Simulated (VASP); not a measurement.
# BeAu: cell size against the level of theory, part 2 of 3

How close do the usual functionals, with and without dispersion, come to the cell of BeAu? The start is a cell from a database of measured crystal structures.

VASP 6.6.1, plane waves and PAW; the level of theory is named at each step.

Still holding for the runs below: The k-mesh is coarse for a metal.

So far. Step 2 (Relaxation with LDA): It ends with a largest force of 0.005 eV/Å and a pressure of -0.07 GPa. The volume lies -2.5 % from that of the database's start, which holds the thermal and zero-point expansion of its experiment. The conventional cell has a = 4.629 Å.

The database entry behind the starting cell is an old determination (1947), so it need not match the best structure at ambient conditions.

**3. Relaxation with PBEsol**

This step: PBEsol; plane waves and PAW (Be, Au) (VASP 6.6.1).

PBEsol restores the gradient expansion of exchange and is tuned for the cells of solids.

File INCAR:

```
SYSTEM = BeAu
PREC = Accurate
ENCUT = 520
EDIFF = 1E-06
NELM = 100
ISMEAR = -1
SIGMA = 0.05
LREAL = .FALSE.
ALGO = Normal
GGA = PS
NBANDS = 34
LASPH = .TRUE.
LORBIT = 11
LWAVE = .FALSE.
LCHARG = .FALSE.
KPAR = 8
IBRION = 2
NSW = 60
ISIF = 3
EDIFFG = -0.01
```

File POSCAR:

```
BeAu
1.0
    4.6680000000      0.0000000000      0.0000000000
    0.0000000000      4.6680000000      0.0000000000
    0.0000000000      0.0000000000      4.6680000000
Be Au
4 4
Direct
    0.8440000000      0.8440000000      0.8440000000
    0.6560000000      0.1560000000      0.3440000000
    0.3440000000      0.6560000000      0.1560000000
    0.1560000000      0.3440000000      0.6560000000
    0.1500000000      0.1500000000      0.1500000000
    0.3500000000      0.8500000000      0.6500000000
    0.6500000000      0.3500000000      0.8500000000
    0.8500000000      0.6500000000      0.3500000000
```

File KPOINTS:

```
Automatic mesh
0
Gamma
5 5 5
0 0 0
```

The projector-augmented-wave data sets are Be and Au (PBE family, release 64).

Launch:

```
$ mpirun -np 8 vasp_std
```

The program printed:

```text
[banner, memory and clock lines left out]
running    8 mpi-ranks, on    1 nodes
 distrk:  each k-point on    1 cores,    8 groups
 distr:  one band on    1 cores,    1 groups

 POSCAR found type information on POSCAR BeAu
 POSCAR found :  2 types and       8 ions
 [... a notice as in an earlier step ...]

 [... a notice as in an earlier step ...]

 LDA part: xc-table for (Slater+PW92), standard interpolation
 POSCAR, INCAR and KPOINTS ok, starting setup
 FFT: planning ... GRIDC
 FFT: planning ... GRID_SOFT
 FFT: planning ... GRID
 WAVECAR not read
 entering main loop
       N       E                     dE             d eps       ncg     rms          rms(c)
DAV:   1     0.276601263396E+03    0.27660E+03   -0.25348E+04   748   0.144E+03
DAV:   2    -0.270620631467E+02   -0.30366E+03   -0.29104E+03   792   0.302E+02
DAV:   3    -0.385326711883E+02   -0.11471E+02   -0.11202E+02   934   0.618E+01
DAV:   4    -0.387253521001E+02   -0.19268E+00   -0.19213E+00   904   0.892E+00
DAV:   5    -0.387287699875E+02   -0.34179E-02   -0.34138E-02   952   0.113E+00    0.216E+01
DAV:   6    -0.335108896242E+02    0.52179E+01   -0.22586E+01   874   0.317E+01    0.117E+01
DAV:   7    -0.334179496899E+02    0.92940E-01   -0.74749E-01   848   0.555E+00    0.616E+00
DAV:   8    -0.333536865035E+02    0.64263E-01   -0.26501E-02   904   0.845E-01    0.586E-01
DAV:   9    -0.333516328645E+02    0.20536E-02   -0.50797E-03   912   0.500E-01    0.112E-01
DAV:  10    -0.333516809171E+02   -0.48053E-04   -0.25165E-04   906   0.882E-02    0.801E-02
DAV:  11    -0.333516659133E+02    0.15004E-04   -0.12796E-05   888   0.249E-02    0.715E-03
DAV:  12    -0.333516660176E+02   -0.10430E-06   -0.11346E-06   580   0.570E-03
   1 F= -.33351666E+02 E0= -.33339800E+02  d E =-.333517E+02
 curvature:   0.00 expect dE= 0.000E+00 dE for cont linesearch  0.000E+00
 trial: gam= 0.00000 g(F)=  0.187E-02 g(S)=  0.638E-02 ort = 0.000E+00 (trialstep = 0.100E+01)
 search vector abs. value=  0.825E-02
 bond charge predicted
       N       E                     dE             d eps       ncg     rms          rms(c)
DAV:   1    -0.334259289243E+02   -0.74263E-01   -0.14409E+00   768   0.797E+00    0.163E+00
DAV:   2    -0.333547882564E+02    0.71141E-01   -0.26761E-01   766   0.379E+00    0.607E-01
DAV:   3    -0.333543374514E+02    0.45081E-03   -0.69142E-03   856   0.455E-01    0.390E-01
DAV:   4    -0.333539644845E+02    0.37297E-03   -0.20407E-03   844   0.175E-01    0.330E-02
DAV:   5    -0.333539183849E+02    0.46100E-04   -0.16711E-04   904   0.898E-02    0.189E-02
DAV:   6    -0.333539181531E+02    0.23178E-06   -0.20463E-05   858   0.236E-02    0.510E-03
DAV:   7    -0.333539175997E+02    0.55341E-06   -0.91381E-07   546   0.598E-03
   2 F= -.33353918E+02 E0= -.33341945E+02  d E =-.225158E-02
[...]
3 F= -.33354517E+02 E0= -.33342577E+02  d E =-.285053E-02
[...]
4 F= -.33356420E+02 E0= -.33344434E+02  d E =-.190383E-02
[...]
5 F= -.33358945E+02 E0= -.33346828E+02  d E =-.442835E-02
[...]
6 F= -.33359046E+02 E0= -.33346943E+02  d E =-.101296E-03
[...]
7 F= -.33359046E+02 E0= -.33346943E+02  d E =-.101421E-03
 curvature:  -0.65 expect dE=-0.127E-03 dE for cont linesearch -0.580E-06
 trial: gam= 1.36849 g(F)=  0.453E-04 g(S)=  0.150E-03 ort =-0.116E-04 (trialstep = 0.505E+00)
 search vector abs. value=  0.446E-03
 bond charge predicted
       N       E                     dE             d eps       ncg     rms          rms(c)
DAV:   1    -0.333591410443E+02   -0.94223E-04   -0.13337E-02   750   0.524E-01    0.350E-02
DAV:   2    -0.333591202680E+02    0.20776E-04   -0.22401E-04   952   0.103E-01    0.132E-02
DAV:   3    -0.333591189481E+02    0.13199E-05   -0.63291E-06   866   0.151E-02    0.758E-03
DAV:   4    -0.333591187697E+02    0.17847E-06   -0.27954E-06   626   0.786E-03
   8 F= -.33359119E+02 E0= -.33347020E+02  d E =-.724487E-04
 trial-energy change:   -0.000072  1 .order   -0.000074   -0.000091   -0.000057
 step:   1.3811(harm=  1.3811)  dis= 0.00144  next Energy=   -33.359170 (dE=-0.124E-03)
 reached required accuracy - stopping structural energy minimisation
```

Run time: 64 s. Hardware: 8 MPI ranks of AMD EPYC 7R43, shared host; peak memory 1.8 GiB.

OUTCAR, selected parts (step 3):

```text
 Found     11 irreducible k-points:

   NELECT =      52.0000    total number of electrons

 E-fermi :   8.9798

 k-point     1 :       0.0000    0.0000    0.0000
  band No.  band energies     occupation
    ...
     23       6.6775      2.00000
     24       6.6775      2.00000
     25       8.6101      1.99877
     26       8.6101      1.99877
     27       8.6101      1.99877
     28      13.4105      0.00000
     29      13.4105      0.00000
     30      13.7229      0.00000
     31      13.7229      0.00000
     32      13.7229      0.00000
    ...

 k-point     2 :       0.2000    0.0000    0.0000
  band No.  band energies     occupation
    ...
     22       5.6526      2.00000
     23       6.7421      2.00000
     24       7.3628      2.00000
     25       8.2019      2.00000
     26       8.4306      1.99997
     27      10.3423      0.00000
     28      12.2187      0.00000
     29      12.2642      0.00000
     30      12.5327      0.00000
     31      13.0421      0.00000
    ...

  Total       -0.0681539     -0.0681539     -0.0681539      0.0000000      0.0000000      0.0000000
  in kB       -1.0801608     -1.0801608     -1.0801608      0.0000000      0.0000000      0.0000000
  external PRESSURE =      -1.0801608 kB  Pullay stress =       0.0000000 kB

  energy-cutoff  :      520.00
  volume of cell :      101.09
      direct lattice vectors                 reciprocal lattice vectors
     4.658409166  0.000000000 -0.000000000     0.214665557 -0.000000000 -0.000000000
     0.000000000  4.658409166  0.000000000    -0.000000000  0.214665557 -0.000000000
     0.000000000  0.000000000  4.658409166     0.000000000 -0.000000000  0.214665557

 POSITION                                       TOTAL-FORCE (eV/Angst)
 -----------------------------------------------------------------------------------
      3.93922      3.93922      3.93922        -0.002899     -0.002899     -0.002899
      3.04839      0.71919      1.61002         0.002899      0.002899     -0.002899
      1.61002      3.04839      0.71919        -0.002899      0.002899      0.002899
      0.71919      1.61002      3.04839         0.002899     -0.002899      0.002899
      0.71175      0.71175      0.71175         0.004859      0.004859      0.004859
      1.61745      3.94666      3.04096        -0.004859     -0.004859      0.004859
      3.04096      1.61745      3.94666         0.004859     -0.004859     -0.004859
      3.94666      3.04096      1.61745        -0.004859      0.004859     -0.004859
 -----------------------------------------------------------------------------------
    total drift:                                0.000000     -0.000000     -0.000000

  FREE ENERGIE OF THE ION-ELECTRON SYSTEM (eV)
  ---------------------------------------------------
  free  energy   TOTEN  =       -33.3591187697 eV

  energy  without entropy=      -33.3349214299  energy(sigma->0) =      -33.34702010

 total charge
# of ion       s       p       d       tot
------------------------------------------
    1        0.363   0.546   0.000   0.909
    2        0.363   0.546   0.000   0.909
    3        0.363   0.546   0.000   0.909
    4        0.363   0.546   0.000   0.909
    5        0.649   0.571   8.629   9.850
    6        0.649   0.571   8.629   9.850
    7        0.649   0.571   8.629   9.850
    8        0.649   0.571   8.629   9.850
--------------------------------------------------
tot          4.051   4.470  34.518  43.039

[... 9 parts as in an earlier step ...]

[... 5 further parts left out ...]
```

CONTCAR:

```
BeAu
   1.00000000000000
     4.6584091658747990    0.0000000000000000   -0.0000000000000000
     0.0000000000000000    4.6584091658747990    0.0000000000000000
     0.0000000000000000    0.0000000000000000    4.6584091658747990
  Be              Au
     4     4
Direct
     0.8456154141835833    0.8456154141835833    0.8456154141835833
     0.6543845858164167    0.1543845858164167    0.3456154141835832
     0.3456154141835832    0.6543845858164167    0.1543845858164167
     0.1543845858164167    0.3456154141835832    0.6543845858164167
     0.1527883474861129    0.1527883474861129    0.1527883474861129
     0.3472116525138871    0.8472116525138872    0.6527883474861128
     0.6527883474861128    0.3472116525138871    0.8472116525138872
     0.8472116525138872    0.6527883474861128    0.3472116525138871
```

The PAW data sets were made with PBE, which is usual practice but a small mismatch for other functionals.

Relaxation path:

```csv
step,energy less that of the first step (eV),largest force (eV/Å),pressure (GPa),volume (Å³)
1,0.0000,0.0765,-0.94,101.72
2,-0.0023,0.0788,0.83,100.63
3,-0.0029,0.0785,0.28,100.97
4,-0.0048,0.0627,0.21,100.97
5,-0.0073,0.0189,0.08,100.98
6,-0.0074,0.0106,-0.12,101.12
7,-0.0074,0.0109,-0.14,101.11
8,-0.0075,0.0084,-0.11,101.09
```

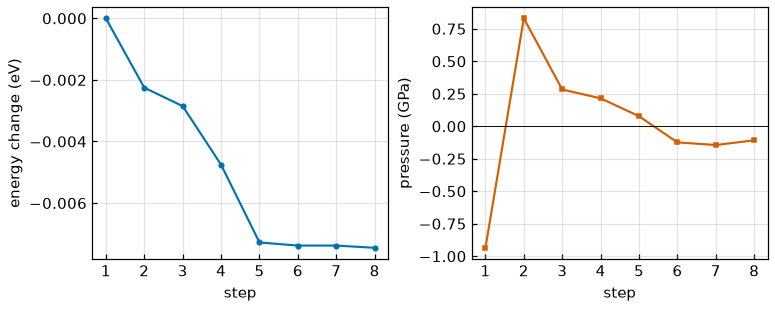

Energy and pressure along the relaxation.

```csv
"conventional cell, symmetrised",before,after,change
a (Å),4.668,4.658,-0.2 %
b (Å),4.668,4.658,-0.2 %
c (Å),4.668,4.658,-0.2 %
volume (Å³/atom),12.71,12.64,-0.6 %
```

The atoms that moved most (Å, as changes of fractional coordinates times the final cell):

```csv
atom,dx,dy,dz,length
Au6,-0.013,-0.013,0.013,0.022
Au7,0.013,-0.013,-0.013,0.022
Au8,-0.013,0.013,-0.013,0.022
Au5,0.013,0.013,0.013,0.022
Be2,-0.008,-0.008,0.008,0.013
Be3,0.008,-0.008,-0.008,0.013
Be4,-0.008,0.008,-0.008,0.013
Be1,0.008,0.008,0.008,0.013
```

Final coordinates:

```xyz
8
Lattice="4.6584 0.0000 0.0000 0.0000 4.6584 0.0000 0.0000 0.0000 4.6584" Properties=species:S:1:pos:R:3 pbc="T T T"
Be    3.9392    3.9392    3.9392
Be    3.0484    0.7192    1.6100
Be    1.6100    3.0484    0.7192
Be    0.7192    1.6100    3.0484
Au    0.7118    0.7118    0.7118
Au    1.6175    3.9467    3.0410
Au    3.0410    1.6175    3.9467
Au    3.9467    3.0410    1.6175
```

Numbers from this step:

```yaml
free_energy_toten: -33.36 eV
energy_at_zero_smearing: -33.35 eV
fermi_energy: 8.980 eV
pressure: -0.1080 GPa
scf_cycles_over_all_ionic_steps: 50
```

It ends at 12.64 Å³/atom, -0.6 % from the start, with -0.11 GPa left. The conventional cell has a = 4.658 Å.

**4. Relaxation with r2SCAN**

This step: r2SCAN; plane waves and PAW (Be, Au) (VASP 6.6.1).

r2SCAN adds the kinetic-energy density, costs more than a GGA and is run with LASPH.

INCAR: that of step 3 with these lines changed.

```diff
@@ -9,5 +9,5 @@
 ALGO = Normal
-GGA = PS
+METAGGA = R2SCAN
+LASPH = .TRUE.
 NBANDS = 34
-LASPH = .TRUE.
 LORBIT = 11
```

POSCAR is that of step 3.

KPOINTS is that of step 3.

Launch:

```
$ mpirun -np 8 vasp_std
```

The program printed:

```text
[banner, memory and clock lines left out]
running    8 mpi-ranks, on    1 nodes
[...]
[... a notice as in an earlier step ...]

 [... a notice as in an earlier step ...]

 LDA part: xc-table for (None), standard interpolation
 POSCAR, INCAR and KPOINTS ok, starting setup
[...]
entering main loop
       N       E                     dE             d eps       ncg     rms          rms(c)
DAV:   1     0.858566738686E+02    0.85857E+02   -0.26255E+04   748   0.149E+03
DAV:   2    -0.228882079330E+03   -0.31474E+03   -0.30180E+03   792   0.312E+02
DAV:   3    -0.240522015704E+03   -0.11640E+02   -0.11377E+02   942   0.635E+01
DAV:   4    -0.240708501790E+03   -0.18649E+00   -0.18605E+00   888   0.891E+00
[...]
DAV:  11    -0.220855293427E+03    0.10878E-03   -0.49510E-04   864   0.147E-01    0.245E-02
DAV:  12    -0.220855292950E+03    0.47746E-06   -0.21704E-05   916   0.245E-02    0.423E-03
DAV:  13    -0.220855293922E+03   -0.97227E-06   -0.70005E-06   824   0.137E-02
   1 F= -.22085529E+03 E0= -.22084400E+03  d E =-.220855E+03
[... from here on, the cycles between the ionic steps are left out ...]
   2 F= -.22085893E+03 E0= -.22084768E+03  d E =-.363602E-02
   3 F= -.22086640E+03 E0= -.22085514E+03  d E =-.111067E-01
   4 F= -.22086793E+03 E0= -.22085662E+03  d E =-.153098E-02
   5 F= -.22087098E+03 E0= -.22085952E+03  d E =-.457966E-02
   6 F= -.22086972E+03 E0= -.22085793E+03  d E =-.331672E-02
   7 F= -.22087169E+03 E0= -.22086011E+03  d E =-.529018E-02
   8 F= -.22087188E+03 E0= -.22086030E+03  d E =-.187945E-03
   9 F= -.22087188E+03 E0= -.22086030E+03  d E =-.193639E-03
  10 F= -.22087199E+03 E0= -.22086041E+03  d E =-.109596E-03
 trial-energy change:   -0.000110  1 .order   -0.000111   -0.000160   -0.000062
 step:   0.9826(harm=  0.9826)  dis= 0.00118  next Energy=  -220.872015 (dE=-0.130E-03)
 reached required accuracy - stopping structural energy minimisation
```

It took 4.7 min on 8 MPI ranks; peak memory 1.9 GiB.

OUTCAR, selected parts (step 4):

```text
  Total       -0.0366225     -0.0366225     -0.0366225      0.0000000      0.0000000      0.0000000
  in kB       -0.5696454     -0.5696454     -0.5696454      0.0000000      0.0000000      0.0000000
  external PRESSURE =      -0.5696454 kB  Pullay stress =       0.0000000 kB

 POSITION                                       TOTAL-FORCE (eV/Angst)
 -----------------------------------------------------------------------------------
      3.96469      3.96469      3.96469        -0.003589     -0.003589     -0.003589
      3.06672      0.72292      1.62089         0.003589      0.003589     -0.003589
      1.62089      3.06672      0.72292        -0.003589      0.003589      0.003589
      0.72292      1.62089      3.06672         0.003589     -0.003589      0.003589
      0.71989      0.71989      0.71989         0.001430      0.001430      0.001430
      1.62391      3.96772      3.06369        -0.001430     -0.001430      0.001430
      3.06369      1.62391      3.96772         0.001430     -0.001430     -0.001430
      3.96772      3.06369      1.62391        -0.001430      0.001430     -0.001430
 -----------------------------------------------------------------------------------
    total drift:                               -0.000000     -0.000000     -0.000000

  FREE ENERGIE OF THE ION-ELECTRON SYSTEM (eV)
  ---------------------------------------------------
  free  energy   TOTEN  =      -220.8719940594 eV

  energy  without entropy=     -220.8488305274  energy(sigma->0) =     -220.86041229

[... 2 parts as in an earlier step ...]

[... 2 further parts left out ...]
[key lines of the parts left out:]
E-fermi :   8.7815
```

Relaxation path:

```csv
step,energy less that of the first step (eV),largest force (eV/Å),pressure (GPa),volume (Å³)
1,0.0000,0.1040,2.28,101.72
2,-0.0036,0.0566,-2.03,104.40
3,-0.0111,0.0772,-0.14,103.18
4,-0.0126,0.0674,-0.11,103.14
5,-0.0157,0.0398,-0.03,103.03
6,-0.0144,0.0671,0.22,102.80
7,-0.0164,0.0221,0.06,102.94
8,-0.0166,0.0134,-0.14,103.06
9,-0.0166,0.0122,-0.17,103.07
10,-0.0167,0.0062,-0.06,103.00
```

```csv
"conventional cell, symmetrised",before,after,change
a (Å),4.668,4.688,+0.4 %
b (Å),4.668,4.688,+0.4 %
c (Å),4.668,4.688,+0.4 %
volume (Å³/atom),12.71,12.88,+1.3 %
```

The atoms that moved most (Å, as changes of fractional coordinates times the final cell):

```csv
atom,dx,dy,dz,length
Au5,0.017,0.017,0.017,0.029
Au6,-0.017,-0.017,0.017,0.029
Au7,0.017,-0.017,-0.017,0.029
Au8,-0.017,0.017,-0.017,0.029
Be1,0.008,0.008,0.008,0.014
Be2,-0.008,-0.008,0.008,0.014
Be3,0.008,-0.008,-0.008,0.014
Be4,-0.008,0.008,-0.008,0.014
```

Final coordinates:

```xyz
8
Lattice="4.6876 0.0000 0.0000 0.0000 4.6876 0.0000 0.0000 0.0000 4.6876" Properties=species:S:1:pos:R:3 pbc="T T T"
Be    3.9647    3.9647    3.9647
Be    3.0667    0.7229    1.6209
Be    1.6209    3.0667    0.7229
Be    0.7229    1.6209    3.0667
Au    0.7199    0.7199    0.7199
Au    1.6239    3.9677    3.0637
Au    3.0637    1.6239    3.9677
Au    3.9677    3.0637    1.6239
```

It ends at 12.88 Å³/atom, +1.3 % from the start, with -0.06 GPa left. The conventional cell has a = 4.688 Å.

(Continued in part 3 of 3.)

[Lines on the potential files, build, host, timing and source positions are cut from VASP's logs without a mark.]

[Logs are printed without paths, hosts, clocks, repeated set-up lines and the standing remarks that a program may print on its own settings, such as how far it seeks lower states.]

[Hosts, paths, dates, database ids (printed as entryN), source tags and the programs' standing remarks are cut or masked in the printed files.]

[A measured line is paired with the nearest computed mode of its activity, which favours agreement.]

[In band tables of VASP the shares of atoms and orbitals are scaled to a sum of 1 inside the atoms' spheres.]
